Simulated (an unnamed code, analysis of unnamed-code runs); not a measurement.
# The substitutional impurity Hf_Al in AlN (F-43m) at charge −1, part 2 of 2

One charge state (−1) of a substitutional impurity in AlN (F-43m), run in a cell of 54 host atoms with 1 Al taken out and 1 Hf put in.

unnamed code; plane-wave PAW DFT, PBE; relaxation and single points of a defect supercell at fixed charge in a uniform background.

So far: Starting point; Relaxation, PBE.

### Step 3. Single point on the relaxed structure

Level of this step: plane-wave PAW DFT, PBE; single point of a charged defect supercell on the structure relaxed with PBE; PAW set soft_1 (unnamed code).

Defect states can disperse in a cell of this size, so the energy is taken again at a 2×2×2 shifted mesh, on the relaxed structure. This run also reports how far each state near the gap is spread.

The sampling is now a 2×2×2 shifted mesh.

Input file qm1.point/input.yaml:

```yaml
crystal:
  checkpoint: "../qm1.relax_smeared.run"
  host: checkpoint
total_charge: -1
basis:
  ecutwfc: 420
  xc_grid: 2
hamiltonian:
  xc: pbe
  pseudopotentials: { kind: paw, paw: { folder: soft_1 } }
kpoints:
  mp_grid: { grid: [2, 2, 2], shift: [0.5, 0.5, 0.5] }
scf:
  occupations: { method: fermi_dirac, width: 0.01 }
  max_iter: 60
output:
  forces: true
  eigenvalues: true
  charged_corrections:
    epsilon: 4.64
    static_epsilon: 8.51
    defect_position: [0.333333, 0.666667, 0.666667]
  eigenstates: { localisation: true }
  populations: true
  band_densities: [{ bands: [v1, v1] }, { bands: [c1, c1] }]
  write_density: true
  write_potential: true
  volumetric_format: npy
  elf: true
checkpoint:
  read: "../qm1.relax_smeared.run"
  write: "../qm1.point.run"
  compress: false
  write_wavefunctions: false
  write_every: 100000
```

Launch:

```sh
$ dft run input.yaml --threads 4 --pin off --max-ram 7536MiB --backend cpu --events-out ev --progress --plain --runs-dir out
```

Numbers of over 12 decimals in the logs are rounded to 6 here.

The program printed:

```text
[...]
crystal.checkpoint: the structure is that of <dir>, a `relax` run, at its step 6: its result, under pbe at a charge of -1 e; 54 atoms read, 0 with a starting moment; crystal.structure_sha256 for this input is
[...]
Crystal: 54 atoms, lattice volume = 575.972 Å³
Basis set: ecut = 420 eV, 11191 PW (Γ), exchange–correlation on 128×128×128 points (8 copies of the dense FFT grid, shifted against one another)
Bands: 174, of which v1, the nominal top of the filled ones, is band 120 counted from 1 (119 counted from 0)
Symmetry: 1 space group operations
[...]
k-points: 4 of 8 (time reversal used)
[...]
SCF iter   9: F=-40125.537201 eV  HF=-40125.537201 eV  |F-HF|=4.23e-9  |Δ(HF+E_count)|=   4.88e-8  Δρ=1.56e-6  dr2=1.42e-8  ethr=4.17e-11  ⟨swp⟩=21.0  Hψ=5314  notcnv=0
SCF 1 converged in 9 iterations: F = -40125.537201 eV  dr2 = 1.42e-8
[...]
SCF converged after 9 iterations
Free energy (F): -40125.537201 eV
[...]
Internal energy: -40125.536200 eV  (E = F + TS)
E sigma→0 (E₀):  -40125.536700 eV
Entropy (-TS):   -0.001001 eV (-0.019 meV/atom)
Fermi energy:    11.388091 eV
[...]
--- Forces (eV/Å), atoms counted from 1 ---
  atom   1  Al    -0.06631492     0.02621639     0.02771103
  atom   2  N     -0.05040711     0.01491561     0.01358381
  [... 10 atoms left out ...]
  atom  13  Al    -0.17621826    -0.12320152     0.18619941
  [... 4 atoms left out ...]
  atom  18  N      0.36626596    -0.39476005    -0.39181105
  [... 6 atoms left out ...]
  atom  25  Al    -0.11881034    -0.17450714     0.18381616
  [... 4 atoms left out ...]
  atom  30  N     -0.39318044     0.36712570    -0.39114109
  atom  31  Al    -0.16432139    -0.16465397     0.14127982
  [... 2 atoms left out ...]
  atom  34  N     -0.39353337    -0.39492171     0.36347022
  atom  35  Hf     0.12079937     0.11919875     0.12019525
  atom  36  N      0.27477543     0.27622210     0.27569566
  [... 10 atoms left out ...]
  atom  47  Al     0.18583560    -0.17661034    -0.12194464
  [... 5 atoms left out ...]
  atom  53  Al     0.13970926    -0.16536239    -0.16464325
  [... 1 atom left out ...]
  max |Σ_I F_I| component: 7.80e-6 eV/Å
--- Charged-cell corrections in eV (Makov–Payne, q = -1.000 e, ε = 4.640 of the electrons, 8.510 with the ions) ---
[...]
E_corr1          = +0.538654  (monopole, q²α_M/2εL)
  F Makov-Payne    = n/a  (the rows are of the electrons' constant alone; dft place-levels tells what screens the charge)
[...]
--- Band table (eV) ---
[...]
[... further k-points left out ...]
--- Löwdin populations: 54 sites ---
  site symbol       q [e]
     0     Al      1.9786
     1      N      5.9996
  [... 10 atoms left out ...]
    12     Al      1.9946
  [... 4 atoms left out ...]
    17      N      5.8905
  [... 6 atoms left out ...]
    24     Al      1.9947
  [... 4 atoms left out ...]
    29      N      5.8905
    30     Al      2.0004
  [... 2 atoms left out ...]
    33      N      5.8906
    34     Hf     24.9463
    35      N      5.8927
  [... 10 atoms left out ...]
    46     Al      1.9945
  [... 5 atoms left out ...]
    52     Al      2.0002
  [... 1 atom left out ...]
  spilling = 0.007437 (of n_electrons = 240.000000)
--- Band densities, each state counted as filled ---
  window                                       electrons  max residual (eV)  cut levels
  bands: [v1, v1]                               2.000000             2.2e-9           0
  bands: [c1, c1]                               2.000000             8.8e-5           1
```

Elapsed: 57 s, on 4 threads of Arm Neoverse N1, shared host; peak memory 2.1 GiB.

Under PBE at a 2×2×2 shifted mesh the largest force component on this structure is 0.39 eV/Å, so it isn't at rest in these settings.

From eigenstates.tsv, first k-point; energies on the run's zero. The participation number counts the atoms that a state is spread over, of 54; bands count from 0.

| spin | band | energy (eV) | occupation | participation | largest share on | share |
| --- | --- | --- | --- | --- | --- | --- |
| both | 114 | 6.804 | 2.00 | 30.0 | N52 | 0.05 |
| both | 115 | 6.911 | 2.00 | 31.7 | N32 | 0.07 |
| both | 116 | 6.912 | 2.00 | 31.7 | N24 | 0.07 |
| both | 117 | 7.094 | 2.00 | 29.5 | N10 | 0.05 |
| both | 118 | 7.094 | 2.00 | 29.6 | N10 | 0.05 |
| both | 119 | 11.349 | 1.96 | 34.4 | Hf35 | 0.10 |
| both | 120 | 11.434 | 0.02 | 33.7 | Hf35 | 0.11 |
| both | 121 | 11.435 | 0.02 | 33.7 | Hf35 | 0.11 |
| both | 122 | 11.588 | 0.00 | 52.8 | N12 | 0.03 |
| both | 123 | 12.036 | 0.00 | 37.5 | Hf35 | 0.09 |
| both | 124 | 12.055 | 0.00 | 27.2 | Hf35 | 0.14 |

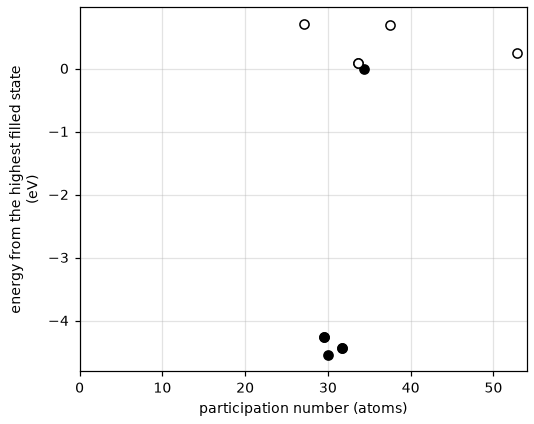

States next to the filling edge at the first k-point: energy against spread. Filled marks are occupied, open marks empty.

Under PBE at the first k-point of a 2×2×2 shifted mesh, the highest filled state is spread over 34 of 54 atoms, and the lowest empty one, 0.09 eV above it, is spread over 34 of 54 atoms.

Valence electrons by atom (Löwdin), nearest atoms first, with the excess over far atoms of the same element, which can also hold differences between inequivalent host sites (the log counts sites from 0):

| atom | distance from the centre (Å) | electrons | excess |
| --- | --- | --- | --- |
| Hf35 | 0.01 | 24.946 | - |
| N36 | 2.02 | 5.893 | -0.112 |
| N30 | 2.02 | 5.891 | -0.115 |
| N18 | 2.03 | 5.891 | -0.115 |
| N34 | 2.04 | 5.891 | -0.115 |
| Al31 | 3.15 | 2.000 | 0.021 |
| Al25 | 3.15 | 1.995 | 0.015 |
| Al13 | 3.15 | 1.995 | 0.015 |

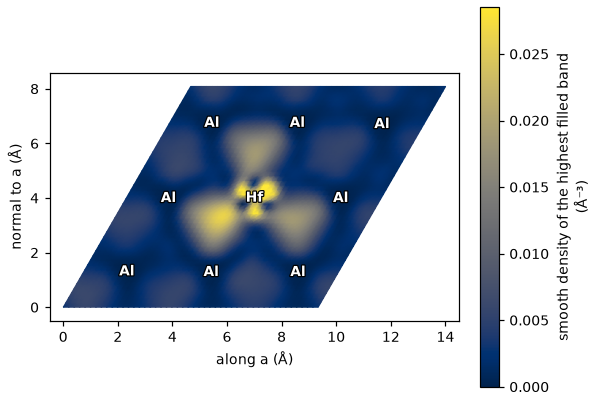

Smooth density of the highest filled band in the ac plane at fractional y = 0.667, through the centre, with atoms of Al and Hf within 0.45 Å of it.

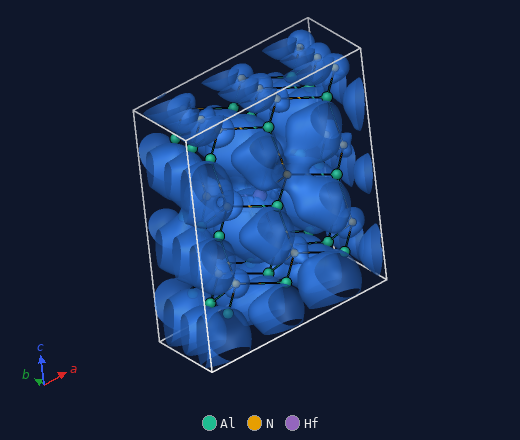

Surface of smooth density of the highest filled band = 0.0035 Å⁻³, which holds about 70 % of the integral of its size.

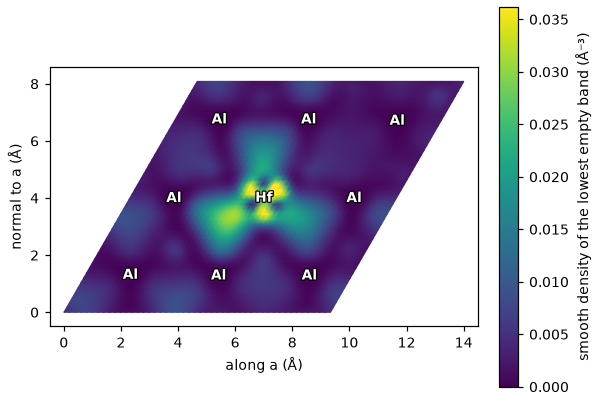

Smooth density of the lowest empty band in the ac plane at fractional y = 0.667, through the centre, with atoms of Al and Hf within 0.45 Å of it.

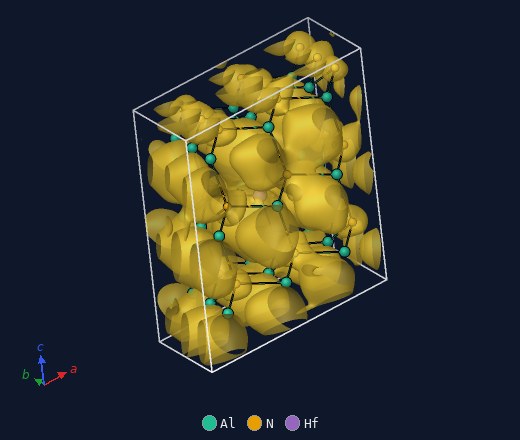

Surface of smooth density of the lowest empty band = 0.0035 Å⁻³, which holds about 70 % of the integral of its size.

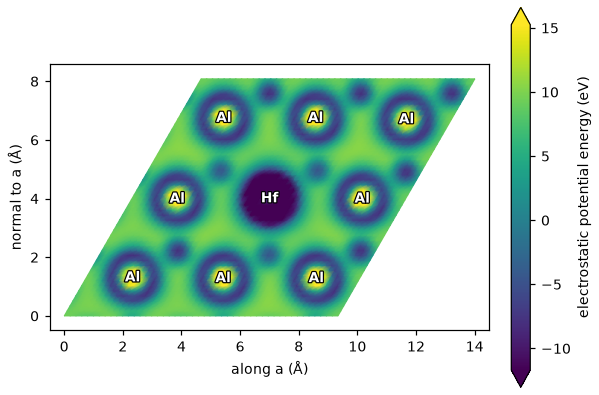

Electrostatic potential energy in the ac plane at fractional y = 0.667, through the centre, with atoms of Al and Hf within 0.45 Å of it. With pseudopotentials it is smooth inside the atoms' cores, unlike the true potential.

From the caveats of place-levels on the PBE run of this state at a 2×2×2 shifted mesh, each cut to its opening words:

- charge −1: how wide its charge is, is not read beside other atoms or cores, and a band state would take no correction
- charge −1: a band-filling correction moves a carrier to the host's band edge, which changes its energy by -0.503 eV
- charge −1: the host's ions (past the first shell or, of a walk that freed a part, those that it held) aren't shown at rest: they stand up to 0.045 Å off their sites, 1.64 [...]

### Step 4. Results

* charge: −1
* total moment: none, the run has no spin polarisation
* energy gained in the first finished relaxation of this state as set up: 2.35 eV, from the randomly displaced start
* largest displacement from the ideal sites: 0.12 Å
* neighbours of Hf35: N 2.03, N 2.03, N 2.03, N 2.03, Al 3.15, Al 3.15, Al 3.15, Al 3.15, Al 3.15, Al 3.15, Al 3.15, Al 3.15, Al 3.16, Al 3.16 Å
* move of Hf35 off its site: 0.00 Å
* highest filled state at the first k-point: spread over 34 of 54 atoms
* lowest empty state at the first k-point: 0.09 eV above it, spread over 34 of 54 atoms

**Reading.** At charge −1 the cell relaxes by 2.35 eV from its start (a figure that depends in part on that start) in its first finished relaxation; after the last one (PBE) atoms stand up to 0.12 Å from the ideal sites; at the first k-point the highest filled state is spread over 34 of 54 atoms and the lowest empty one lies 0.09 eV above it. place-levels (PBE) holds charge −1 at 0 μB (lowest) and 2 μB (0.35 eV over the lowest), and puts (0/−1) at 3.31 eV (with band filling) above the valence top, with a gap of 3.31 eV. The energy fell by 2.347 eV from the randomly displaced start; against the sites as typed, N30 ends farthest off, by 0.12 Å, once the mean shift is taken out. Against a neutral run at the same places, place-levels reads the difference in charge as wide (2.56 Å where it is widest against the cell, wide from 1.32 Å); the carrier so read can be that of either run. Under PBE at a 2×2×2 shifted mesh, the place-levels run that reads this state adds a band-filling term of -0.50 eV, which it does where it finds carriers beyond a band edge of the host. Keep in mind: PBE makes the gap too small and tends to spread out bound carriers; spin–orbit coupling, which can matter with heavy atoms, is left out; force components of up to 0.39 eV/Å remain in a run at the final settings.

[Logs are printed without paths, hosts, clocks, repeated set-up lines and the standing remarks that a program may print on its own settings, such as how far it seeks lower states.]

[Hosts, paths, dates, database ids (printed as entryN), source tags and the programs' standing remarks are cut or masked in the printed files.]

[A defect's name tells the site on which it was built; relaxed atoms can leave that site.]

[For some hosts the program warned that the k-mesh of the response run may be too coarse for force constants and the static dielectric constant; such warnings are not shown here.]
